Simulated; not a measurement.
## How RbScS2 absorbs and reflects light

Aim: the dielectric function of RbScS2, and the optical constants that follow from it.

Program: an electronic-structure code. Level of theory: DFT, PBE, plane-wave PAW, default files, scalar-relativistic, independent-particle optical response without local fields. Results are calculated unless marked as measured.

## Step 1: The starting structure

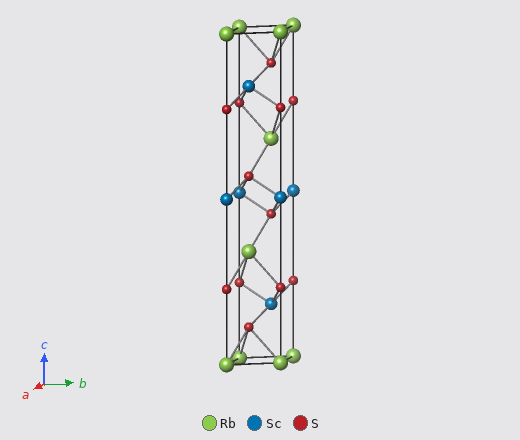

The starting structure, seen slightly off an axis (rubidium green, scandium blue, sulfur red). This picture shows the conventional cell, with its axes. Bonds to atoms that aren't drawn are left out. Some periodic images of atoms are drawn too.

## Step 2: Ground state and bands

The self-consistent density comes first; it also tells whether there is a gap, which decides the occupations and the need for a Drude term.

This step: DFT, PBE, plane-wave PAW, default files, scalar-relativistic, ground state.

File input.yaml:

```yaml
crystal:
  lattice:
    - [1.91495, 1.105596898, 7.552]
    - [-1.91495, 1.105596898, 7.552]
    - [0.0, -2.211193796, 7.552]
  atoms:
    - { symbol: Rb, position: [0.0, 0.0, 0.0] }
    - { symbol: Sc, position: [0.5, 0.5, 0.5] }
    - { symbol: S, position: [0.77189, 0.77189, 0.77189] }
    - { symbol: S, position: [0.22811, 0.22811, 0.22811] }
kpoints:
  mp_grid: { grid: [7, 7, 7] }
  band_path:
    path:
      - [[0.0, 0.0, 0.0], [0.5, 0.0, 0.0], [0.5, 0.1809549, -0.1809549]]
      - [[0.8190451, 0.5, 0.1809549], [0.5, 0.5, 0.5], [0.0, 0.0, 0.0], [0.34047745, 0.0, -0.34047745]]
      - [[0.65952255, 0.34047745, 0.0], [0.5, 0.5, 0.0], [0.65952255, 0.65952255, 0.1809549], [0.5, 0.5, 0.5]]
      - [[0.5, 0.0, 0.0], [0.8190451, 0.34047745, 0.34047745]]
    npoints: 5
scf:
  occupations: { method: fermi_dirac, width: 0.05 }
  n_extra_bands: 8
hamiltonian:
  xc: pbe
  pseudopotentials: { kind: paw }
output:
  forces: true
  stress: true
  populations: true
  write_bands: true
```

On the command line:

```console
dft run input.yaml --threads 4 --pin off --max-ram 8192MiB --backend cpu --events-out ev --progress --plain --runs-dir out
```

Numbers of over 12 decimals in the logs are rounded to 6 here.

The log of the run:

```text
basis.fft_grid_basis auto: the FFT boxes are laid along the combinations [[1, 0, -1], [0, 1, -1], [0, 0, 1]] of the cell's own vectors, 3.830, 3.830 and 7.869 Å long. The dense box has 27×27×54 points. Along the cell's own vectors, as sized, it would have 54×54×54, 4.00 times as many. Of the 12 symmetry operations that the crystal satisfies within crystal.symmetry.tolerance (time reversal apart; of a slab, those that [...]
scf.n_extra_bands = 8 over 16 filled bands (N_el = 32.0): the run solves 24 bands
Engine: dft, x86_64-unknown-linux-gnu
Pseudopotentials: kind: paw
Pseudopotential: Rb, paw, valence charge 9, recommended cutoff 420 eV (normal), Rb.paw
Pseudopotential: Sc, paw, valence charge 11, recommended cutoff 420 eV (normal), Sc.paw
Pseudopotential: S, paw, valence charge 6, recommended cutoff 420 eV (normal), S.paw
Functional definition: PBE
  parameter kappa = 0.804
  parameter beta = 0.066725
  exchange = pbe_x(kappa = kappa, mu = beta*pi^2/3)
  correlation = pbe_c(beta = beta)
Crystal: 4 atoms, lattice volume = 95.933 Å³
Basis set: ecut = 420 eV, 1885 PW (Γ), FFT grids on a1−a3, a2−a3, a3, exchange–correlation on 54×54×108 points (8 copies of the dense FFT grid, shifted against one another)
Bands: 24, of which v1, the nominal top of the filled ones, is band 16 counted from 1 (15 counted from 0)
Symmetry: 12 space group operations
Space group: R-3m (ITA 166), of the structure as read, at distance tolerance 4.6e-5 Å
k-points: 44 of 343
Non-local potential: Rb, projectors of the file, l = 0: 3, l = 1: 2, l = 2: 2
Non-local potential: Sc, projectors of the file, l = 0: 3, l = 1: 2, l = 2: 3, l = 3: 1
Non-local potential: S, projectors of the file, l = 0: 2, l = 1: 2, l = 2: 2
PAW form: soft (Blöchl's): semilocal exchange-correlation on the pseudo side does not see the compensation charge
PAW one-centre angular grid: Rb, 110 points (default); XC on 64 Gauss nodes
PAW one-centre angular grid: Sc, 590 points (default); XC on 64 Gauss nodes
PAW one-centre angular grid: S, 110 points (default); XC on 64 Gauss nodes
Initial density: superposition of atomic densities (neutral atoms: chi_scale 0, normalization atom), corrected by the library's trained network
Initial wavefunctions: pseudopotential atomic-orbital guess
Functional: x = pbe(κ = 0.804, μ = 0.219515), c = pbe(β = 0.066725)
SCF iter   1: F=—  HF=-7214.183843 eV  |F-HF|=—  |Δ(HF+E_count)|=         —  Δρ=7.74e-4  dr2=1.06e-3  ethr=1.77e-3  ⟨swp⟩=6.4  Hψ=5640  notcnv=0  defer=7
preconditioner: auto → Resta (q_TF=auto, 2.272 Å⁻¹)  ε∞=4.0  [insulator: Δε(μ)=1.758 eV  Ē_g=10.271 eV  σ=0.050 eV  W_gap=1.00  n_scr=22 (ndim 8)  ℏωp=17.8 eV  f_vac=0.015  D(μ)=0.00/eV (n_scr^D=0)  ε∞_Penn≈4.0]
SCF iter   2: F=—  HF=-7214.183587 eV  |F-HF|=—  |Δ(HF+E_count)|=   2.56e-4  Δρ=3.24e-4  dr2=1.28e-4  ethr=3.30e-6  ⟨swp⟩=2.0  Hψ=1922  notcnv=0  defer=7
SCF iter   3: F=—  HF=-7214.183623 eV  |F-HF|=—  |Δ(HF+E_count)|=   3.57e-5  Δρ=1.78e-4  dr2=2.53e-5  ethr=4.00e-7  ⟨swp⟩=2.4  Hψ=1538  notcnv=0  defer=7
SCF iter   4: F=—  HF=-7214.183721 eV  |F-HF|=—  |Δ(HF+E_count)|=   9.78e-5  Δρ=2.64e-5  dr2=1.22e-6  ethr=7.91e-8  ⟨swp⟩=2.0  Hψ=1469  notcnv=0  defer=7
SCF iter   5: F=—  HF=-7214.183721 eV  |F-HF|=—  |Δ(HF+E_count)|=   2.53e-7  Δρ=1.01e-5  dr2=1.39e-7  ethr=3.82e-9  ⟨swp⟩=2.0  Hψ=1249  notcnv=0  defer=7
SCF iter   6: F=-7214.183721 eV  HF=-7214.183721 eV  |F-HF|=1.32e-8  |Δ(HF+E_count)|=   1.20e-7  Δρ=2.42e-6  dr2=8.38e-9  ethr=3.13e-10  ⟨swp⟩=7.9  Hψ=4316  notcnv=0
SCF 1 converged in 6 iterations: F = -7214.183721 eV  dr2 = 8.38e-9
  greatest PAW one-centre occupation: 0.998 electrons in one spin orbital (limit 2), on the Sc atom at site 1 (counted from 0), in its partial waves of l = 0
NSCF: frozen V_eff on 49 k-points
SCF converged after 6 iterations
Free energy (F): -7214.183721 eV
Harris-Foulkes:  -7214.183721 eV  (|F-HF|=1.32e-8)
Internal energy: -7214.183721 eV  (E = F + TS)
E sigma→0 (E₀):  -7214.183721 eV
Fermi energy:    7.338664 eV
--- Per-component energies (eV) ---
  E_band       = -238.257561
  E_kinetic    = 670.997604
  E_local      = -1777.158156  (includes V_loc(G=0)·N_el)
  E_nonlocal   = 309.597360
  E_hartree    = 582.613570
  E_xc         = -432.845342
  E_vxc        = -445.826872  (∫ρ·V_xc dr)
  E_paw        = -4772.976306  (= ΣΔE_a)
  E_vpaw       = -161.095624  (= ΣTr[D̂ρ^β])
  E_aug_tail   = 0.000012  (compensation charges beyond the density's cutoff)
  E_ewald      = -1794.412462
  E_smearing   = -0.000000  (= −TS)
  E_closure    = -0.000000  (closes the sum)
  Σ components = -7214.183721   (vs F -7214.183721, Δ=0.00e0)
--- Forces (eV/Å), atoms counted from 1 ---
  atom   1  Rb    -0.00000000     0.00000000     0.00000000
  atom   2  Sc    -0.00000000     0.00000000     0.00000000
  atom   3  S      0.00000000     0.00000000    -0.02257971
  atom   4  S      0.00000000    -0.00000000     0.02257971
  max |Σ_I F_I| component: 3.47e-18 eV/Å
--- Stress (GPa, compression-positive) ---
        1.485088       0.000000       0.000000
        0.000000       1.485088       0.000000
        0.000000       0.000000       1.238486
  P = ⅓ Tr σ = 1.4029 GPa (14.029 kbar)
--- Band table (eV; the first three rows and the last of 44) ---
  k-point 0: bands = [... 12 lower, 4.7174, 6.1170, 6.4619, 6.4619, 8.9445, 8.9445, 9.0390, 10.0626, ... 4 higher]
  k-point 1: bands = [... 12 lower, 4.7667, 5.5566, 6.1254, 6.1597, 8.9041, 9.2695, 9.3601, 10.3851, ... 4 higher]
  k-point 2: bands = [... 12 lower, 4.4847, 4.8721, 5.6675, 5.8343, 8.6893, 9.6912, 9.8487, 10.3868, ... 4 higher]
  k-point 43: bands = [... 12 lower, 4.7857, 5.6547, 5.7685, 6.1216, 8.8539, 9.2673, 9.6612, 10.2766, ... 4 higher]
--- Löwdin populations: 4 sites ---
  site symbol       q [e]
     0     Rb      8.2501
     1     Sc     10.1226
     2      S      6.7340
     3      S      6.7340
  spilling = 0.004978 (of n_electrons = 32.000000)
```

Wall time 4.5 s (4 threads of Intel Xeon at 2.50GHz (Skylake/Cascade Lake), shared host); peak memory 0.48 GiB.

In the SCF lines HF is the Harris–Foulkes energy and dr2 the Hartree energy of the density residual, in eV; the loop may stop once dr2 is under the threshold and the program's other checks hold. Hψ counts applications of the Hamiltonian.

Read-outs, printed or worked out from the files:

```
free energy                  : -7214.1837 eV
Fermi energy                 : 7.339 eV
gap by band count            : 1.775 eV
electrons                    : 32
symmetry operations          : 12
pressure                     : 1.403 GPa
volume                       : 95.93 Å³
gap on the path              : 1.734 eV
least direct gap on the path : 2.483 eV
```

There is a gap, 1.73 eV on the path, so no carriers' term is needed. The cell is left with a pressure of 1.4 GPa and forces up to 0.02 eV/Å, as it stands unrelaxed at this level.

The electronic bands at the labelled points (eV, zero at the Fermi level; v1 is the highest filled band, c1 the lowest empty one):

```csv
point,v4,v3,v2,v1,c1,c2,c3,c4
Γ,-2.62,-1.22,-0.88,-0.88,1.61,1.61,1.70,2.72
L,-2.37,-2.37,-2.33,-2.02,1.18,2.55,2.60,3.18
B1,-3.46,-2.54,-2.31,-2.28,1.84,2.41,2.46,3.57
jump to B,-3.46,-2.54,-2.31,-2.28,1.84,2.41,2.46,3.57
Z,-2.59,-2.12,-0.97,-0.97,1.62,1.62,2.09,2.93
Γ,-2.62,-1.22,-0.88,-0.88,1.61,1.61,1.70,2.72
X,-3.46,-2.55,-2.34,-2.26,1.85,2.42,2.46,3.52
jump to Q,-3.46,-2.55,-2.34,-2.26,1.85,2.42,2.46,3.52
F,-2.70,-2.46,-1.91,-1.89,0.86,2.54,2.60,3.65
P1,-2.63,-2.45,-1.94,-1.92,0.92,2.53,2.60,3.55
Z,-2.59,-2.12,-0.97,-0.97,1.62,1.62,2.09,2.93
jump to L,-2.37,-2.37,-2.33,-2.02,1.18,2.55,2.60,3.18
P,-2.63,-2.45,-1.94,-1.92,0.92,2.53,2.60,3.55
```

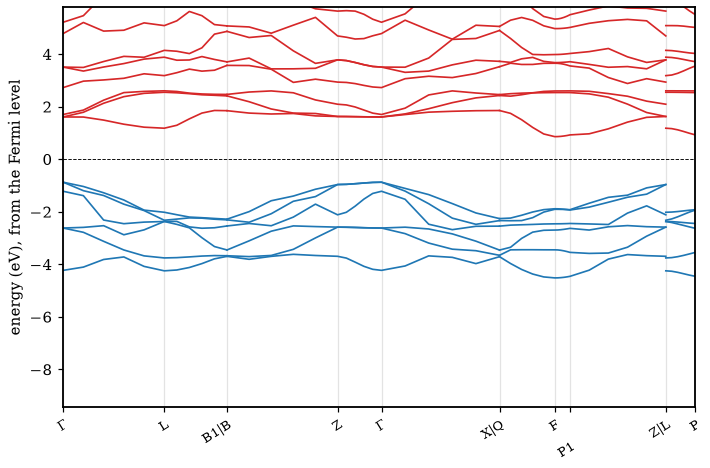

Electronic bands along the path; lines of filled and empty bands in two colours.

## Step 3: Spectrum

With the density converged, the vertical transitions are summed over the zone.

This step: DFT, PBE, plane-wave PAW, default files, scalar-relativistic, independent-particle optical response without local fields.

input.yaml, the sections that differ from step 2:

```yaml
kpoints:
  mp_grid: { grid: [7, 7, 7] }
scf:
  occupations: { method: fixed }
output:
  optics:
    e_range: [0, 14]
    de: 0.05
    sigma: 0.1
    nscf_kmesh: { grid: [8, 8, 8] }
    bands: { spectra_wanted_up_to: 14 }
# crystal, hamiltonian: as in step 2
```

The log of the run:

```text
[...]
Crystal: 4 atoms, lattice volume = 95.933 Å³
Basis set: ecut = 420 eV, 1885 PW (Γ), FFT grids on a1−a3, a2−a3, a3
Bands: 20, of which v1, the nominal top of the filled ones, is band 16 counted from 1 (15 counted from 0)
Symmetry: 12 space group operations
[...]
k-points: 44 of 343
[...]
SCF iter   1: F=—  HF=-7214.184009 eV  |F-HF|=—  |Δ(HF+E_count)|=         —  Δρ=7.65e-4  dr2=9.20e-4  ethr=1.77e-3  ⟨swp⟩=4.9  Hψ=4011  notcnv=0  defer=61
[...]
SCF iter   8: F=-7214.183773 eV  HF=-7214.183773 eV  |F-HF|=3.64e-12  |Δ(HF+E_count)|=  1.84e-10  Δρ=7.50e-8  dr2=5.35e-12  ethr=1.00e-12  ⟨swp⟩=4.3  Hψ=4141  notcnv=0
SCF 1 converged in 8 iterations: F = -7214.183773 eV  dr2 = 5.35e-12
[...]
NSCF: frozen V_eff on 65 k-points
[...]
output.optics: what the bands over the 47 summed would add to eps1, eps2 and the energy-loss function is held between a lower and an upper bound (7 Lanczos steps). eps1, eps2 and their loss function (loss_summed_bands) are given on every row as the summed bands alone make them. Along an axis, on a row where the two bounds hold the loss function to about 1 % of the greater of itself and 0.5 % of |1/eps|, its cell (loss_completed) is given, with the completed eps1 and eps2 that it is formed of (a cell that is left empty reads nan in the table and null in the record). The two bounds hold it so along every axis on all 281 rows up to 14.000 eV. [rest of the remark cut]
SCF converged after 8 iterations
Free energy (F): -7214.183773 eV
[...]
Internal energy: -7214.183773 eV  (E = F + TS)
E sigma→0 (E₀):  -7214.183773 eV
Fermi energy:    6.461890 eV
[...]
--- Band table (eV; the first three rows and the last of 44) ---
  k-point 0: bands = [... 12 lower, 4.7173, 6.1170, 6.4619, 6.4619, 8.9445, 8.9445, 9.0390, 10.0625]
  k-point 1: bands = [... 12 lower, 4.7666, 5.5566, 6.1254, 6.1597, 8.9041, 9.2695, 9.3600, 10.3850]
  k-point 2: bands = [... 12 lower, 4.4846, 4.8720, 5.6675, 5.8343, 8.6893, 9.6912, 9.8487, 10.3867]
  k-point 43: bands = [... 12 lower, 4.7857, 5.6546, 5.7685, 6.1216, 8.8538, 9.2672, 9.6611, 10.2765]
```

Elapsed: 73 s, on 4 threads; peak memory 1.3 GiB; 4.6 min of CPU time.

Read-outs, printed or worked out from the files:

| Quantity | Value |
| --- | --- |
| electronic dielectric constant ε∞, mean over x, y and z (by symmetry where fewer were run) | 6.374 |
| absorption onset, first axis (α over 10⁴ cm⁻¹, or the direct gap if that lies higher) | 2.483 eV |
| main peak of Im epsilon, first axis | 2.900 eV |
| photocurrent from vertical transitions in a film 500 nm thick on a perfect mirror (two passes), AM1.5G, no front reflection, all carriers collected | 6.409 mA/cm² |
| least direct gap on the mesh | 2.483 eV |
| bands summed | 47 |
| spectra valid up to | 19.89 eV |
| program's estimate of the k-sum error in Im epsilon | 0.09 % |
| electrons in the f-sum | 25.00 |

The Im ε has structure finer than the step of the table below, so its rows give means over 1 eV, whole bins alone (the curve runs from 0 to 14 eV). Peaks (eV: height): E ∥ x or y 2.9: 11.6, 4.5: 8.55, 6.0: 6.78, 7.5: 5.38; E ∥ z 4.8: 9.70, 7.7: 7.25.

The Im ε by photon energy; means over each step:

```csv
photon energy (eV),E ∥ x or y,E ∥ z
1,0,0
2,0.0781,0.0121
3,7.74,3.42
4,4.86,3.78
5,7.33,6.93
6,5.43,4.91
7,2.92,5.14
8,3.42,5.85
9,3.07,3.03
10,2.68,2.72
11,2.24,2.32
12,2.00,1.92
13,1.67,1.36
```

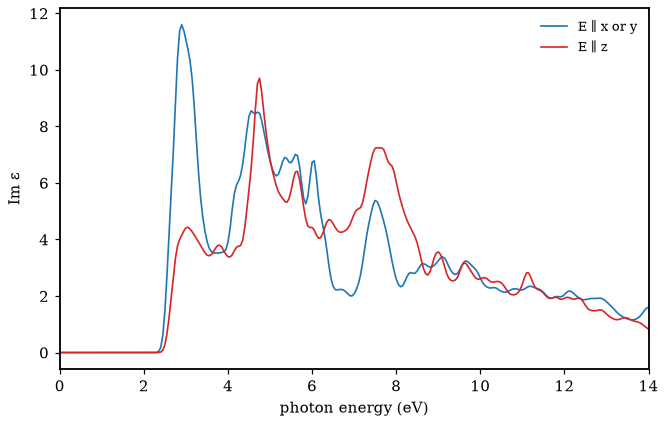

Im ε against photon energy.

The Re ε by photon energy:

```csv
photon energy (eV),E ∥ x or y,E ∥ z
0,6.67,5.78
1,7.01,5.99
2,8.75,6.94
3,6.47,7.68
4,6.79,6.43
5,1.96,2.61
6,0.582,2.13
7,1.91,3.26
8,-0.210,-1.04
9,0.881,-0.355
10,-0.177,-0.177
11,0.403,0.376
12,0.396,-0.176
13,-0.102,-0.389
14,0.493,-0.0144
```

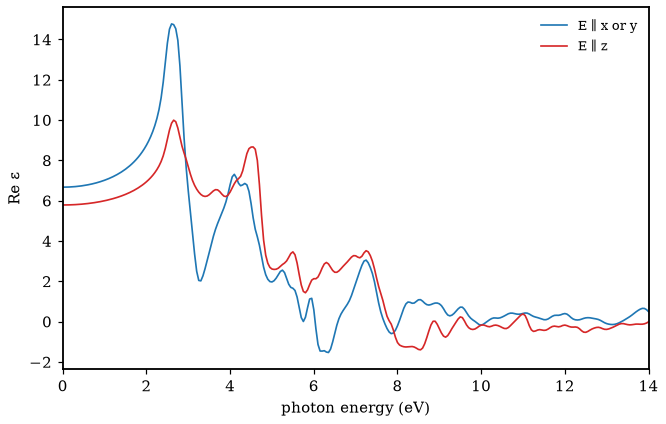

Re ε against photon energy.

(Part 1 of 2 ends here.)

[Logs are printed without paths, hosts, clocks, repeated set-up lines and the standing remarks that a program may print on its own settings, such as how far it seeks lower states.]

[Hosts, paths, dates, database ids (printed as entryN), source tags and the programs' standing remarks are cut or masked in the printed files.]
